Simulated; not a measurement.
# BS+ (triplet): one geometry, many settings at distance B1–S2 = 1.509 Å

Aim: run BS+ (triplet) at one geometry under a spread of methods and options, and see what each costs and gives.

Method: the settings change from run to run; program: unnamed code, Gaussian basis.

16 further runs of the same task are left out: 13 that didn't finish, 3 set aside as unsound or not needed.

## 1. The geometry

The geometry derives from a PBE0/def2-TZVP stationary point (not a proven minimum). One bond is set to the value named and the two fragments are kept rigid.

2 atoms, charge 1, spin multiplicity 3.

Atoms are counted from 1 here; the program's logs count them from 0.

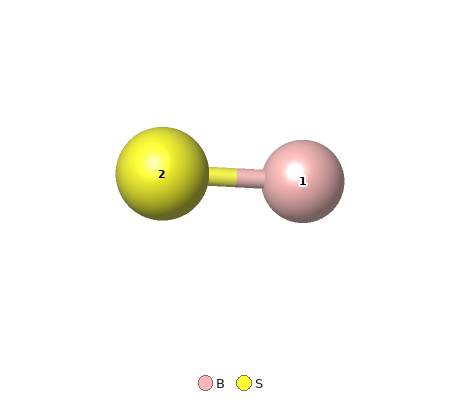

The geometry (boron pink, sulfur yellow); atoms are numbered from 1 in the order of the file.

## 2. CASCI(2,7)/cc-pVDZ

Input file in.yaml:

```yaml
crystal:
  periodic: [false, false, false]
  atoms:
    - {symbol: B, position_ang: [0.000000, 0.000000, 0.000000]}
    - {symbol: S, position_ang: [0.000000, 0.000000, 1.509000]}
basis:
  gaussian: {orbitals: cc-pVDZ}
total_charge: 1
magnetization: {spin_polarized: false, initial_magnetization: 2}
correlation: {active_space: {window: {electrons: 2, orbitals: 7}, fixed_orbitals: true, states: [{multiplicity: 3, weights: [1, 0.5, 1]}], root: 2}}
```

The run is started by

```sh
$ dft run in.yaml --threads 1 --pin off --events-out ev --progress --plain --max-ram 2393MiB
```

Standard output:

```text
Functional definition: HF
  name "HF"
  cite "Fock, Z. Phys. 61, 126 (1930) doi:10.1007/BF01340294"
  parent pbe
  exchange = exact_x
  correlation = 0
582 factors; integrals over basis functions are off by at most 1.1e-7 eV
mean field evaluation 1: about -11475.6190 eV, gradient 1.1e1 eV
mean field evaluation 2: about -11475.9608 eV, gradient 1.1e1 eV
mean field evaluation 4: about -11477.0076 eV, gradient 1.7e0 eV
mean field evaluation 8: about -11477.0466 eV, gradient 1.1e-1 eV
mean field evaluation 16: about -11476.9999 eV, gradient 3.1e0 eV
mean field -11477.04677477 eV, -421.7736895509 hartree, gradient 3.3e-6 eV, S^2 2.000000; 2 other end points of the search recorded, 0 dependent functions left out
reference -11477.04677477 eV, -421.7736895509 hartree; 11, 9 occupied and 21, 23 virtual orbitals, 582 factors
state -11477.05525935 eV, -421.7740013537 hartree
state -11471.07653163 eV, -421.5542871624 hartree
state -11470.39942765 eV, -421.5294040502 hartree
Total energy: -11470.39942765 eV, -421.5294040502 hartree
```

Run time: 0.45 s. Hardware: 1 thread of Intel Xeon Platinum 8259CL at 2.50GHz, shared host.

From the report: 18 determinants; active occupations (of the averaged states) 1.00, 0.40, 0.40, 0.20, 0.00, 0.00, 0.00.

## 3. CCSD on ROHF/6-31G

Input file in.yaml:

```yaml
crystal:
  periodic: [false, false, false]
  atoms:
    - {symbol: B, position_ang: [0.000000, 0.000000, 0.000000]}
    - {symbol: S, position_ang: [0.000000, 0.000000, 1.509000]}
basis:
  gaussian: {orbitals: 6-31G}
total_charge: 1
magnetization: {spin_polarized: false, initial_magnetization: 2}
correlation: {method: ccsd, electrons: outside_noble_gas}
```

The command is unchanged.

Standard output:

```text
Functional definition: HF
  name "HF"
  cite "Fock, Z. Phys. 61, 126 (1930) doi:10.1007/BF01340294"
  parent pbe
  exchange = exact_x
  correlation = 0
266 factors; integrals over basis functions are off by at most 1.3e-4 eV
mean field evaluation 1: about -11473.4430 eV, gradient 1.3e1 eV
mean field evaluation 2: about -11473.5929 eV, gradient 1.3e1 eV
mean field evaluation 4: about -11474.8462 eV, gradient 1.9e0 eV
mean field evaluation 8: about -11474.8903 eV, gradient 1.2e-1 eV
mean field evaluation 16: about -11474.3923 eV, gradient 6.1e0 eV
mean field evaluation 32: about -11474.8388 eV, gradient 2.4e0 eV
mean field evaluation 64: about -11472.1784 eV, gradient 2.6e-3 eV
mean field -11474.89045939 eV, -421.6944464224 hartree, gradient 1.1e-6 eV, S^2 2.000000; 3 other end points of the search recorded, 0 dependent functions left out
mean field evaluation 96: about -11474.8989 eV, gradient 6.6e-1 eV
determinant -11474.89045939 eV, -421.6944464224 hartree, with singles and doubles -11477.07881829 eV, -421.7748671286 hartree
determinant -11472.17842236 eV, -421.5947808999 hartree, with singles and doubles -11474.78786277 eV, -421.6906760664 hartree
6 core orbitals not correlated: weight in the atoms' cores, before any rotation towards them, 1.000 or more for the frozen orbitals, at most 0.000 for the correlated occupied ones
reference -11474.89045939 eV, -421.6944464224 hartree; 5, 3 occupied and 11, 13 virtual orbitals, 266 factors
second order -1.75964483 eV of doubles, -0.01701213 eV of singles
cycle   1  -2.18914906 eV  change   -7.9e-4 eV  update   1.2e-3
cycle   2  -2.18986863 eV  change   -7.2e-4 eV  update   7.9e-4
cycle   3  -2.19017077 eV  change   -3.0e-4 eV  update   3.7e-4
cycle   4  -2.19022605 eV  change   -5.5e-5 eV  update   1.4e-4
cycle   5  -2.19041870 eV  change   -1.9e-4 eV  update   4.9e-5
cycle   6  -2.19046770 eV  change   -4.9e-5 eV  update   1.7e-5
cycle   7  -2.19046823 eV  change   -5.3e-7 eV  update   6.7e-6
Total energy: -11477.08092761 eV, -421.7749446449 hartree
```

Run time: 0.84 s. Hardware: 1 thread of Intel Xeon Platinum 8259CL at 2.50GHz, shared host.

From the report: correlation -2.1905 eV; T1 0.029; largest double amplitude 0.09.

## 4. CCSD on ROHF/6-31++G**

Input file in.yaml:

```yaml
crystal:
  periodic: [false, false, false]
  atoms:
    - {symbol: B, position_ang: [0.000000, 0.000000, 0.000000]}
    - {symbol: S, position_ang: [0.000000, 0.000000, 1.509000]}
basis:
  gaussian: {orbitals: "6-31++G**"}
total_charge: 1
magnetization: {spin_polarized: false, initial_magnetization: 2}
correlation: {method: ccsd, electrons: valence}
```

The command is unchanged.

Standard output:

```text
Functional definition: HF
  name "HF"
  cite "Fock, Z. Phys. 61, 126 (1930) doi:10.1007/BF01340294"
  parent pbe
  exchange = exact_x
  correlation = 0
357 factors; integrals over basis functions are off by at most 1.5e-3 eV
mean field evaluation 1: about -11475.3001 eV, gradient 1.2e1 eV
mean field evaluation 2: about -11475.3857 eV, gradient 1.2e1 eV
mean field evaluation 4: about -11476.4610 eV, gradient 1.7e0 eV
mean field evaluation 8: about -11476.4885 eV, gradient 1.2e-1 eV
mean field evaluation 16: about -11476.3970 eV, gradient 4.7e-1 eV
mean field evaluation 32: about -11476.4516 eV, gradient 3.1e0 eV
mean field evaluation 64: about -11473.4209 eV, gradient 2.3e-2 eV
mean field evaluation 96: about -11473.4209 eV, gradient 4.9e-4 eV
mean field -11476.48863150 eV, -421.7531781641 hartree, gradient 7.3e-6 eV, S^2 2.000000; 3 other end points of the search recorded, 0 dependent functions left out
determinant -11476.48863150 eV, -421.7531781641 hartree, with singles and doubles -11480.93351342 eV, -421.9165245618 hartree
determinant -11473.42094191 eV, -421.6404426512 hartree, with singles and doubles -11478.25483381 eV, -421.8180849020 hartree
6 core orbitals not correlated: weight in the atoms' cores, before any rotation towards them, 1.000 or more for the frozen orbitals, at most 0.000 for the correlated occupied ones
reference -11476.48863150 eV, -421.7531781641 hartree; 5, 3 occupied and 31, 33 virtual orbitals, 357 factors
second order -3.75059114 eV of doubles, -0.05878406 eV of singles
cycle   1  -4.44387408 eV  change   -7.2e-2 eV  update   1.2e-2
cycle   2  -4.45188910 eV  change   -8.0e-3 eV  update   4.2e-3
cycle   3  -4.45327377 eV  change   -1.4e-3 eV  update   1.6e-3
cycle   4  -4.45469667 eV  change   -1.4e-3 eV  update   7.1e-4
cycle   5  -4.45505084 eV  change   -3.5e-4 eV  update   3.2e-4
cycle   6  -4.45522098 eV  change   -1.7e-4 eV  update   1.2e-4
cycle   7  -4.45525715 eV  change   -3.6e-5 eV  update   4.7e-5
cycle   8  -4.45525053 eV  change    6.6e-6 eV  update   2.0e-5
cycle   9  -4.45525226 eV  change   -1.7e-6 eV  update   9.4e-6
Total energy: -11480.94388376 eV, -421.9169056650 hartree
```

It took 2 s on 1 thread of Intel Xeon Platinum 8259CL at 2.50GHz, shared host.

From the report: correlation -4.4553 eV; T1 0.024; largest double amplitude 0.07.

## 5. CCSD(T) on UHF/6-31++G**

in.yaml, as its differences from that of step 4:

```diff
@@ -8,3 +8,4 @@
 total_charge: 1
-magnetization: {spin_polarized: false, initial_magnetization: 2}
-correlation: {method: ccsd, electrons: valence}
+magnetization: {spin_polarized: true, initial_magnetization: 2}
+correlation: {method: ccsd_t, electrons: all}
+output: {forces: true}
```

Same command.

Standard output:

```text
Functional definition: HF
  name "HF"
  cite "Fock, Z. Phys. 61, 126 (1930) doi:10.1007/BF01340294"
  parent pbe
  exchange = exact_x
  correlation = 0
357 factors; integrals over basis functions are off by at most 1.5e-3 eV
mean field evaluation 1: about -11475.2054 eV, gradient 1.1e1 eV
mean field evaluation 2: about -11475.2934 eV, gradient 1.1e1 eV
mean field evaluation 4: about -11476.4868 eV, gradient 2.0e0 eV
mean field evaluation 8: about -11476.5803 eV, gradient 4.0e-1 eV
mean field evaluation 16: about -11476.5882 eV, gradient 2.2e-6 eV
mean field evaluation 32: about -11476.5882 eV, gradient 2.6e-4 eV
mean field evaluation 64: about -11473.5898 eV, gradient 9.6e-2 eV
mean field evaluation 96: about -11473.5809 eV, gradient 3.1e-1 eV
mean field -11476.58821966 eV, -421.7568379615 hartree, gradient 2.2e-6 eV, S^2 2.015399; 3 other end points of the search recorded, 0 dependent functions left out
determinant -11476.58821966 eV, -421.7568379615 hartree, with singles and doubles -11481.34878005 eV, -421.9317853293 hartree
determinant -11473.59058842 eV, -421.6466770455 hartree, with singles and doubles -11478.67149687 eV, -421.8333969872 hartree
reference -11476.58821966 eV, -421.7568379615 hartree; 11, 9 occupied and 31, 33 virtual orbitals, 357 factors
second order -4.14304402 eV of doubles, -0.00000000 eV of singles
cycle   1  -4.76722570 eV  change   -2.4e-1 eV  update   1.3e-2
cycle   2  -4.77771118 eV  change   -1.0e-2 eV  update   4.4e-3
cycle   3  -4.77956601 eV  change   -1.9e-3 eV  update   1.8e-3
cycle   4  -4.78123635 eV  change   -1.7e-3 eV  update   8.1e-4
cycle   5  -4.78168700 eV  change   -4.5e-4 eV  update   3.7e-4
cycle   6  -4.78190937 eV  change   -2.2e-4 eV  update   1.4e-4
cycle   7  -4.78194964 eV  change   -4.0e-5 eV  update   5.5e-5
cycle   8  -4.78194466 eV  change    5.0e-6 eV  update   2.5e-5
cycle   9  -4.78195037 eV  change   -5.7e-6 eV  update   1.2e-5
cycle  10  -4.78195086 eV  change   -4.9e-7 eV  update   5.1e-6
cycle  11  -4.78195169 eV  change   -8.3e-7 eV  update   1.7e-6
cycle  12  -4.78195177 eV  change   -8.1e-8 eV  update   4.9e-7
perturbative correction -0.17966038 eV, -0.0066023973 hartree
the calculation of the forces begins
Total energy: -11481.54983181 eV, -421.9391738451 hartree
Atom 0 at     0.000000     0.000000     0.000000 Å, force    -0.000000     0.000000   -10.371020 eV/Å
Atom 1 at     0.000000     0.000000     1.509000 Å, force     0.000000    -0.000000    10.371020 eV/Å
Dipole moment:    -0.000000     0.000000    -0.286522 e Å
```

It took 11 s on 1 thread of Intel Xeon Platinum 8259CL at 2.50GHz, shared host.

From the report: ⟨S²⟩ of the determinant 2.015 (pure triplet: 2.00); correlation -4.9616 eV; T1 0.014; largest double amplitude 0.07.

## 6. MRCISD+Q(relaxed)(6,7)/6-31G

Input file in.yaml:

```yaml
crystal:
  periodic: [false, false, false]
  atoms:
    - {symbol: B, position_ang: [0.000000, 0.000000, 0.000000]}
    - {symbol: S, position_ang: [0.000000, 0.000000, 1.509000]}
basis:
  gaussian: {orbitals: 6-31G, point_charges: [{charge: 1.00, position_ang: [3.706, 0.676, 0.434]}]}
total_charge: 1
magnetization: {spin_polarized: false, initial_magnetization: 2}
correlation: {method: fic_mrcisd_q_relaxed, electrons: outside_noble_gas, active_space: {window: {electrons: 6, orbitals: 7}}}
```

Launched as before.

Standard output:

```text
Functional definition: HF
  name "HF"
  cite "Fock, Z. Phys. 61, 126 (1930) doi:10.1007/BF01340294"
  parent pbe
  exchange = exact_x
  correlation = 0
266 factors; integrals over basis functions are off by at most 1.3e-4 eV
mean field evaluation 1: about -11469.8355 eV, gradient 1.2e1 eV
mean field evaluation 2: about -11469.9879 eV, gradient 1.3e1 eV
mean field evaluation 4: about -11471.2061 eV, gradient 1.9e0 eV
mean field evaluation 8: about -11471.2522 eV, gradient 1.3e-1 eV
mean field evaluation 16: about -11471.1578 eV, gradient 1.0e0 eV
mean field evaluation 32: about -11471.0697 eV, gradient 3.0e-2 eV
mean field -11471.25242079 eV, -421.5607509700 hartree, gradient 1.6e-6 eV, S^2 2.000000; 5 other end points of the search recorded, 0 dependent functions left out
reference -11471.25242079 eV, -421.5607509700 hartree; 11, 9 occupied and 11, 13 virtual orbitals, 266 factors
state -11472.76055896 eV, -421.6161740252 hartree
contracted CI cycle   1: correlation 0.00000000 eV, 0.0000000000 hartree, residual 6.05e0 eV
contracted CI cycle   2: correlation -0.73477652 eV, -0.0270025389 hartree, residual 1.48e0 eV
contracted CI cycle   3: correlation -0.78143742 eV, -0.0287172954 hartree, residual 5.12e-1 eV
contracted CI cycle   4: correlation -0.78646331 eV, -0.0289019935 hartree, residual 2.77e-1 eV
contracted CI cycle   5: correlation -0.78804080 eV, -0.0289599653 hartree, residual 1.33e-1 eV
contracted CI cycle   6: correlation -0.78844017 eV, -0.0289746417 hartree, residual 5.87e-2 eV
contracted CI cycle   7: correlation -0.78850840 eV, -0.0289771491 hartree, residual 2.55e-2 eV
contracted CI cycle   8: correlation -0.78852066 eV, -0.0289775999 hartree, residual 1.19e-2 eV
contracted CI cycle   9: correlation -0.78852371 eV, -0.0289777119 hartree, residual 5.64e-3 eV
contracted CI cycle  10: correlation -0.78852442 eV, -0.0289777380 hartree, residual 3.04e-3 eV
contracted CI cycle  11: correlation -0.78852462 eV, -0.0289777451 hartree, residual 1.47e-3 eV
contracted CI cycle  12: correlation -0.78852466 eV, -0.0289777469 hartree, residual 6.64e-4 eV
state -11472.76055896 eV, -421.6161740252 hartree; corrected -11473.56448683 eV, -421.6457178297 hartree
Total energy: -11473.56448683 eV, -421.6457178297 hartree
```

Wall time 5.5 s (1 thread of Intel Xeon Platinum 8259CL at 2.50GHz, shared host).

From the report: 1,225 determinants; active occupations 1.97, 1.95, 1.00, 0.99, 0.06, 0.02, 0.02.

## 7. CASSCF(2,3)/def2-mTZVP

Input file in.yaml:

```yaml
crystal:
  periodic: [false, false, false]
  atoms:
    - {symbol: B, position_ang: [0.000000, 0.000000, 0.000000]}
    - {symbol: S, position_ang: [0.000000, 0.000000, 1.509000]}
basis:
  gaussian: {orbitals: def2-mTZVP}
total_charge: 1
magnetization: {spin_polarized: false, initial_magnetization: 2}
correlation: {active_space: {window: {electrons: 2, orbitals: 3}}}
accuracy: high
```

The command is unchanged.

Standard output:

```text
Functional definition: HF
  name "HF"
  cite "Fock, Z. Phys. 61, 126 (1930) doi:10.1007/BF01340294"
  parent pbe
  exchange = exact_x
  correlation = 0
683 factors; integrals over basis functions are off by at most 4.0e-9 eV
mean field evaluation 1: about -11476.1106 eV, gradient 1.2e1 eV
mean field evaluation 2: about -11476.1182 eV, gradient 1.2e1 eV
mean field evaluation 4: about -11477.1947 eV, gradient 1.8e0 eV
mean field evaluation 8: about -11477.2236 eV, gradient 1.3e-4 eV
mean field evaluation 16: about -11477.2235 eV, gradient 7.8e-2 eV
mean field -11477.22356281 eV, -421.7801863918 hartree, gradient 2.3e-8 eV, S^2 2.000000; 2 other end points of the search recorded, 0 dependent functions left out
reference -11477.22356281 eV, -421.7801863918 hartree; 11, 9 occupied and 30, 32 virtual orbitals, 683 factors
state -11477.22356281 eV, -421.7801863918 hartree
Total energy: -11477.22356281 eV, -421.7801863918 hartree
```

It took 1.4 s on 1 thread of Intel Xeon Platinum 8259CL at 2.50GHz, shared host.

From the report: 9 determinants; active occupations 1.00, 1.00, 0.00. With so small a space the active step adds no correlation: the energy is the mean field's.

## 8. MRCISD+Q(6,5)/6-31G

Input file in.yaml:

```yaml
crystal:
  periodic: [false, false, false]
  atoms:
    - {symbol: B, position_ang: [0.000000, 0.000000, 0.000000]}
    - {symbol: S, position_ang: [0.000000, 0.000000, 1.509000]}
basis:
  gaussian: {orbitals: 6-31G}
total_charge: 1
magnetization: {spin_polarized: false, initial_magnetization: 2}
correlation: {method: fic_mrcisd_q, electrons: outside_noble_gas, active_space: {window: {electrons: 6, orbitals: 5}, states: [{multiplicity: 3, weights: [1, 0.5]}, {multiplicity: 5, weights: [1]}], root: 1}}
```

The command is unchanged.

Standard output:

```text
Functional definition: HF
  name "HF"
  cite "Fock, Z. Phys. 61, 126 (1930) doi:10.1007/BF01340294"
  parent pbe
  exchange = exact_x
  correlation = 0
444 factors; integrals over basis functions are off by at most 1.3e-7 eV
mean field evaluation 1: about -11473.4429 eV, gradient 1.3e1 eV
mean field evaluation 2: about -11473.5930 eV, gradient 1.3e1 eV
mean field evaluation 4: about -11474.8465 eV, gradient 1.9e0 eV
mean field evaluation 8: about -11474.8904 eV, gradient 1.2e-1 eV
mean field evaluation 16: about -11474.8673 eV, gradient 2.2e0 eV
mean field -11474.89057994 eV, -421.6944508526 hartree, gradient 1.2e-6 eV, S^2 2.000000; 2 other end points of the search recorded, 0 dependent functions left out
reference -11474.89057994 eV, -421.6944508526 hartree; 11, 9 occupied and 11, 13 virtual orbitals, 444 factors
state -11475.32462852 eV, -421.7104018438 hartree
state -11474.81922872 eV, -421.6918287438 hartree
contracted CI cycle   1: correlation 0.00000000 eV, 0.0000000000 hartree, residual 9.05e0 eV
contracted CI cycle   2: correlation -1.65367856 eV, -0.0607715663 hartree, residual 1.79e0 eV
contracted CI cycle   3: correlation -1.74266134 eV, -0.0640416229 hartree, residual 5.49e-1 eV
contracted CI cycle   4: correlation -1.75149423 eV, -0.0643662259 hartree, residual 2.21e-1 eV
contracted CI cycle   5: correlation -1.75277144 eV, -0.0644131623 hartree, residual 7.66e-2 eV
contracted CI cycle   6: correlation -1.75291288 eV, -0.0644183601 hartree, residual 2.50e-2 eV
contracted CI cycle   7: correlation -1.75292923 eV, -0.0644189612 hartree, residual 9.23e-3 eV
contracted CI cycle   8: correlation -1.75293192 eV, -0.0644190599 hartree, residual 3.39e-3 eV
contracted CI cycle   9: correlation -1.75293222 eV, -0.0644190710 hartree, residual 8.97e-4 eV
contracted CI cycle  10: correlation -1.75293224 eV, -0.0644190717 hartree, residual 2.37e-4 eV
state -11475.32462852 eV, -421.7104018438 hartree; corrected -11477.16456567 eV, -421.7780182867 hartree
contracted CI cycle   1: correlation 0.00000000 eV, 0.0000000000 hartree, residual 9.65e0 eV
contracted CI cycle   2: correlation -2.04308670 eV, -0.0750820512 hartree, residual 2.22e0 eV
contracted CI cycle   3: correlation -2.20405588 eV, -0.0809975598 hartree, residual 7.36e-1 eV
contracted CI cycle   4: correlation -2.21916457 eV, -0.0815527937 hartree, residual 2.44e-1 eV
contracted CI cycle   5: correlation -2.22074108 eV, -0.0816107295 hartree, residual 7.28e-2 eV
contracted CI cycle   6: correlation -2.22086425 eV, -0.0816152557 hartree, residual 2.14e-2 eV
contracted CI cycle   7: correlation -2.22087475 eV, -0.0816156417 hartree, residual 6.67e-3 eV
contracted CI cycle   8: correlation -2.22087596 eV, -0.0816156861 hartree, residual 2.21e-3 eV
contracted CI cycle   9: correlation -2.22087610 eV, -0.0816156913 hartree, residual 7.05e-4 eV
contracted CI cycle  10: correlation -2.22087611 eV, -0.0816156918 hartree, residual 2.01e-4 eV
state -11474.81922872 eV, -421.6918287438 hartree; corrected -11477.22719199 eV, -421.7803197618 hartree
state -11470.49757016 eV, -421.5330107207 hartree
contracted CI cycle   1: correlation 0.00000000 eV, 0.0000000000 hartree, residual 8.00e0 eV
contracted CI cycle   2: correlation -1.26322428 eV, -0.0464226361 hartree, residual 1.36e0 eV
contracted CI cycle   3: correlation -1.31676644 eV, -0.0483902742 hartree, residual 2.98e-1 eV
contracted CI cycle   4: correlation -1.31941228 eV, -0.0484875068 hartree, residual 9.10e-2 eV
contracted CI cycle   5: correlation -1.31963126 eV, -0.0484955545 hartree, residual 2.94e-2 eV
contracted CI cycle   6: correlation -1.31965157 eV, -0.0484963006 hartree, residual 7.81e-3 eV
contracted CI cycle   7: correlation -1.31965291 eV, -0.0484963500 hartree, residual 2.10e-3 eV
contracted CI cycle   8: correlation -1.31965301 eV, -0.0484963536 hartree, residual 5.16e-4 eV
state -11470.49757016 eV, -421.5330107207 hartree; corrected -11471.86056314 eV, -421.5830997889 hartree
Total energy: -11477.22719199 eV, -421.7803197618 hartree
```

It took 1.5 s on 1 thread of Intel Xeon Platinum 8259CL at 2.50GHz, shared host.

From the report: 24 determinants; active occupations (of the averaged states) 1.99, 1.38, 1.20, 1.00, 0.43.

(Part 1 of 2 ends here.)
